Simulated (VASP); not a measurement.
# Atomic motion in the optical modes of PdTe₂

Merenskyite (PdTe₂) in the trigonal space group P3̄m1, with a = 4.097 Å and c = 5.222 Å. Drawn are three of the zone-centre modes. The arrows give direction and relative size of each atom's displacement. Modes computed with PBE in VASP, at the computed lattice constants.

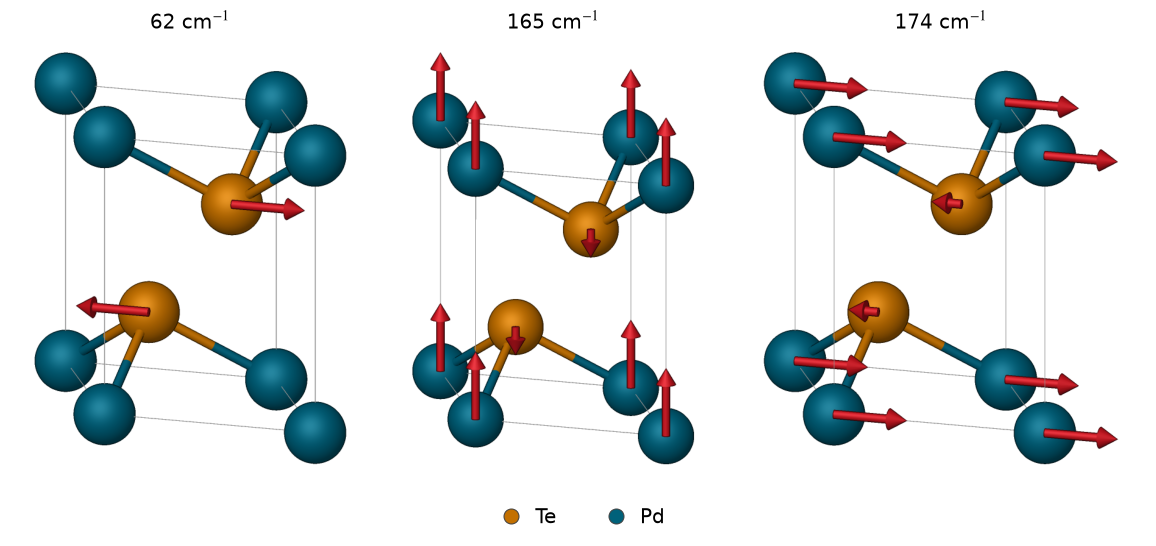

The mode at 62 cm⁻¹ is twofold, so the motion can also point elsewhere; in it only Te atoms move. The mode at 165 cm⁻¹: Pd has 71 % of the kinetic energy. The mode at 174 cm⁻¹ is twofold, so the motion can also point elsewhere; in it Pd has 71 % of the kinetic energy.

Run time: 11 min on 2 MPI ranks of AMD EPYC 7R43 (Zen 3), shared host (VASP, DFPT phonons, PBE, Te2Pd, 3 atoms, k-mesh 10×10×8, cutoff 450 eV).
